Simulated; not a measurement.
**SiSnH6S: trial inputs and their diagnosis**

Aim: try 3 inputs for SiSnH6S as typed, read how each ends, and find what has to change.

Method: the settings change from run to run; program: unnamed code, Gaussian basis.

### 1 The geometry

An earlier PBE0-D4/def2-TZVP relaxation fixed the geometry. Sn takes a core potential in def2 sets; no spin-orbit term is included.

SMILES `S[SiH2][SnH3]`, 9 atoms, charge 0, spin multiplicity 1.

Atoms are counted from 1 here; the program's logs count them from 0.

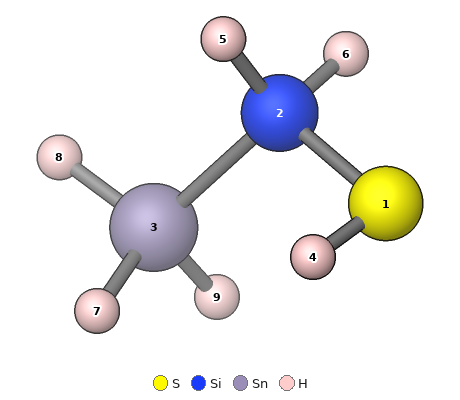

The structure; sulfur yellow, silicon blue, tin purple, hydrogen pink; atoms are numbered from 1 in the order of the file.

### 2 Input 1

Contents of in.yaml:

```yaml
crystal:
  periodic: [false, false, false]
  atoms:
    - {symbol: S, position_ang: [-2.301981, 0.703844, -0.721499]}
    - {symbol: Si, position_ang: [-0.273865, 1.130048, -0.169413]}
    - {symbol: Sn, position_ang: [0.941848, -0.998608, 0.581008]}
    - {symbol: H, position_ang: [-1.983867, -0.254374, -1.608433]}
    - {symbol: H, position_ang: [0.463992, 1.791097, -1.280221]}
    - {symbol: H, position_ang: [-0.399459, 2.096559, 0.951454]}
    - {symbol: H, position_ang: [0.779429, -2.191489, -0.632489]}
    - {symbol: H, position_ang: [2.607780, -0.722591, 0.840958]}
    - {symbol: H, position_ang: [0.254724, -1.600787, 2.021436]}
basis:
  gaussian: {orbitals: def2-mTZVPP}
magnetization: {spin_polarized: true, initial_magnetization: 2}
hamiltonian: {xc: {name: wB97X-D}}
scf: {lower_state_search: light}
output: {forces: true}
```

Command:

```bash
$ dft run in.yaml --threads 2 --pin off --events-out ev --progress --plain --max-ram 4352MiB
```

The log of the run:

```text
Error: YAML parse error: error: line 16 column 19: hamiltonian.xc: no functional is named "wB97X-D"; the names, which are not case-sensitive, are SVWN5, SPW92, PBE, PBE0, PBEsol, revPBE, revPBE0, RPBE, rPW86-PBE, HSE06, wPBEh, LC-wPBE, HISS, HF, BLYP, B3LYP, B3LYP5, BHLYP, CAM-B3LYP, r2SCAN, r2SCANh, r2SCAN0, r2SCAN50, B97, wB97, wB97X, wB97X-V, B97M-V, wB97M-V, B2PLYP, B2GP-PLYP, PBE0-DH, PBE-QIDH
  --> <input>:16:19
   |
14 |   gaussian: {orbitals: def2-mTZVPP}
15 | magnetization: {spin_polarized: true, initial_magnetization: 2}
16 | hamiltonian: {xc: {name: wB97X-D}}
   |                   ^ hamiltonian.xc: no functional is named "wB97X-D"; the names, which are not case-sensitive, are SVWN5, SPW92, PBE, PBE0, PBEsol, revPBE, revPBE0, RPBE, rPW86-PBE, HSE06, wPBEh, LC-wPBE, HISS, HF, BLYP, B3LYP, B3LYP5, BHLYP, CAM-B3LYP, r2SCAN, r2SCANh, r2SCAN0, r2SCAN50, B97, wB97, wB97X, wB97X-V, B97M-V, wB97M-V, B2PLYP, B2GP-PLYP, PBE0-DH, PBE-QIDH
17 | scf: {lower_state_search: light}
18 | output: {forces: true}
   |
```

Wall time 0.05 s (2 threads of Arm Neoverse V1, shared host).

Diagnosis: The program refused the input. The method's name isn't one that the program takes here. It also asks for charge 0 and multiplicity 3, another species or state than the molecule above. Cure: name a functional that the program knows, and set charge and spin to those of the species named.

### 3 Input 2

Contents of in.yaml:

```yaml
crystal:
  periodic: [false, false, false]
  atoms:
    - {symbol: S, position_ang: [-2.301981, 0.703844, -0.721499]}
    - {symbol: Si, position_ang: [-0.273865, 1.130048, -0.169413]}
    - {symbol: Sn, position_ang: [0.941848, -0.998608, 0.581008]}
    - {symbol: H, position_ang: [-1.983867, -0.254374, -1.608433]}
    - {symbol: H, position_ang: [0.463992, 1.791097, -1.280221]}
    - {symbol: H, position_ang: [-0.399459, 2.096559, 0.951454]}
    - {symbol: H, position_ang: [0.779429, -2.191489, -0.632489]}
    - {symbol: H, position_ang: [2.607780, -0.722591, 0.840958]}
    - {symbol: H, position_ang: [0.254724, -1.600787, 2.021436]}
basis:
  gaussian: {orbitals: def2-TZVPD, final_grid: {core_spheres: 20, valence_spheres: 16, degree: 47}, point_charges: [{charge: -1.00, position_ang: [6.297, -0.645, 0.805]}]}
magnetization: {spin_polarized: true, initial_magnetization: 4}
hamiltonian: {xc: {name: PBE-QIDH}}
scf: {lower_state_search: off}
output: {forces: true}
```

Same command.

The log of the run (excerpt; [...] marks lines left out):

```text
Functional definition: PBE-QIDH
  name "PBE-QIDH"
  cite "Brémond, Sancho-García, Pérez-Jiménez & Adamo, J. Chem. Phys. 141, 031101 (2014) doi:10.1063/1.4890314"
  cite "Perdew, Burke & Ernzerhof, Phys. Rev. Lett. 77, 3865 (1996) doi:10.1103/PhysRevLett.77.3865"
[...]
1510 factors; integrals over basis functions are off by at most 9.9e-4 eV
[...]
mean field -24608.76521864 eV, -904.3554413648 hartree, gradient 7.8e-6 eV, S^2 6.022802; 0 other end points of the search recorded, 0 dependent functions left out
14 core orbitals not correlated: weight in the atoms' cores, before any rotation towards them, 1.000 or more for the frozen orbitals, at most 0.000 for the correlated occupied ones
reference -24608.76524376 eV, -904.3554422881 hartree; 17, 13 occupied and 168, 172 virtual orbitals, 1510 factors
second order -18.70356929 eV of doubles, -0.00000000 eV of singles
[...]
Atom 0 at    -2.301981     0.703844    -0.721499 Å, force    -4.655392     2.745441     1.141817 eV/Å
Atom 1 at    -0.273865     1.130048    -0.169413 Å, force     1.824726     2.299674     0.106936 eV/Å
Atom 2 at     0.941848    -0.998608     0.581008 Å, force     2.094478    -1.772716     0.629341 eV/Å
Atom 3 at    -1.983867    -0.254374    -1.608433 Å, force     1.196226    -2.806755    -1.958705 eV/Å
Atom 4 at     0.463992     1.791097    -1.280221 Å, force     0.079712    -0.417954     0.021476 eV/Å
Atom 5 at    -0.399459     2.096559     0.951454 Å, force    -0.076386    -0.621280     0.254287 eV/Å
Atom 6 at     0.779429    -2.191489    -0.632489 Å, force    -0.175939     0.186338    -0.031348 eV/Å
Atom 7 at     2.607780    -0.722591     0.840958 Å, force     0.156212     0.050119    -0.014518 eV/Å
Atom 8 at     0.254724    -1.600787     2.021436 Å, force    -0.331880     0.356450    -0.152722 eV/Å
Dipole moment:     0.824001    -0.271020     0.369390 e Å
Checks for a lower state left out: starts, cluster_reference, orbital_swaps, neighbouring_geometries, increment
```

Wall time 87 s (2 threads of Arm Neoverse V1, shared host); peak memory 1.1 GiB.

What is wrong: The run converged, but a converged run isn't a right one. The spin is set far too high for this molecule. It asks for 4 unpaired electrons; the ground state has 0. Its energy belongs to an excited spin state, not the ground state. Cure: set initial_magnetization back to that of the ground state, and remove the point charge.

### 4 Input 3

Contents of in.yaml:

```yaml
crystal:
  periodic: [false, false, false]
  atoms:
    - {symbol: S, position_ang: [-2.301981, 0.703844, -0.721499]}
    - {symbol: Si, position_ang: [-0.273865, 1.130048, -0.169413]}
    - {symbol: Sn, position_ang: [0.941848, -0.998608, 0.581008]}
    - {symbol: H, position_ang: [-1.983867, -0.254374, -1.608433]}
    - {symbol: H, position_ang: [0.463992, 1.791097, -1.280221]}
    - {symbol: H, position_ang: [-0.399459, 2.096559, 0.951454]}
    - {symbol: H, position_ang: [0.779429, -2.191489, -0.632489]}
    - {symbol: H, position_ang: [2.607780, -0.722591, 0.840958]}
    - {symbol: H, position_ang: [0.254724, -1.600787, 2.021436]}
basis:
  gaussian: {orbitals: def2-SVPD, final_grid: {core_spheres: 1, valence_spheres: 1, degree: 3}}
hamiltonian: {xc: {name: r2SCAN}}
scf: {lower_state_search: light}
output: {forces: true}
```

Same command.

The log of the run (excerpt; [...] marks lines left out):

```text
Functional definition: r2SCAN
  name "r2SCAN"
  cite "Furness, Kaplan, Ning, Perdew & Sun, J. Phys. Chem. Lett. 11, 8208 (2020) doi:10.1021/acs.jpclett.0c02405"
  cite "Furness, Kaplan, Ning, Perdew & Sun, J. Phys. Chem. Lett. 11, 9248 (2020) doi:10.1021/acs.jpclett.0c03077"
  parent r2scan
[...]
1235 factors; their error is unknown
[...]
a density is far from that of the atoms, so the factors are made again for it
1479 factors; integrals over basis functions are off by at most 2.4e-4 eV
[...]
mean field -24757.65841841 eV, -909.8271655331 hartree, gradient 2.5e-5 eV, S^2 0.000000; 0 other end points of the search recorded, 0 dependent functions left out
[...]
reference -24757.65846868 eV, -909.8271673805 hartree; 29, 29 occupied and 102, 102 virtual orbitals, 1479 factors
Total energy: -24757.65846868 eV, -909.8271673805 hartree
Atom 0 at    -2.301981     0.703844    -0.721499 Å, force    16.002100     7.899430    -1.109139 eV/Å
Atom 1 at    -0.273865     1.130048    -0.169413 Å, force   -30.978474   -35.462560    -0.830957 eV/Å
Atom 2 at     0.941848    -0.998608     0.581008 Å, force    -5.551810    15.244886    -8.289677 eV/Å
Atom 3 at    -1.983867    -0.254374    -1.608433 Å, force    -5.569513   -12.162560     2.835698 eV/Å
Atom 4 at     0.463992     1.791097    -1.280221 Å, force    13.396866    14.499518     2.141384 eV/Å
Atom 5 at    -0.399459     2.096559     0.951454 Å, force    11.481088    11.557486     4.176121 eV/Å
Atom 6 at     0.779429    -2.191489    -0.632489 Å, force    -0.262485    -0.868997    -2.163835 eV/Å
Atom 7 at     2.607780    -0.722591     0.840958 Å, force     3.233736     0.449001     2.014871 eV/Å
Atom 8 at     0.254724    -1.600787     2.021436 Å, force    -1.751507    -1.156204     1.225534 eV/Å
Dipole moment:     1.342661    -0.205217    -0.045915 e Å
```

Run time: 20 s. Hardware: 2 threads of Arm Neoverse V1, shared host; peak memory 0.29 GiB.

Diagnosis: The run converged, but a converged run isn't a right one. The integration grid is far too coarse. Its energy carries the error of the grid. Cure: drop final_grid and take the default grid.

### 5 How the tries ended

| input | level | ended | cause | time |
| --- | --- | --- | --- | --- |
| 1 | wB97X-D/def2-mTZVPP | refused | the method's name isn't one that the program takes here | 0.05 s |
| 2 | PBE-QIDH/def2-TZVPD | converged | the spin is set far too high for this molecule | 87 s |
| 3 | r2SCAN/def2-SVPD | converged | the integration grid is far too coarse | 20 s |

**Reading.** 1 refused, 2 converged. A refusal costs next to no computing time. The dangerous case is the input that converges on a wrong geometry, charge, spin, basis or grid: often only a look at the input shows it.
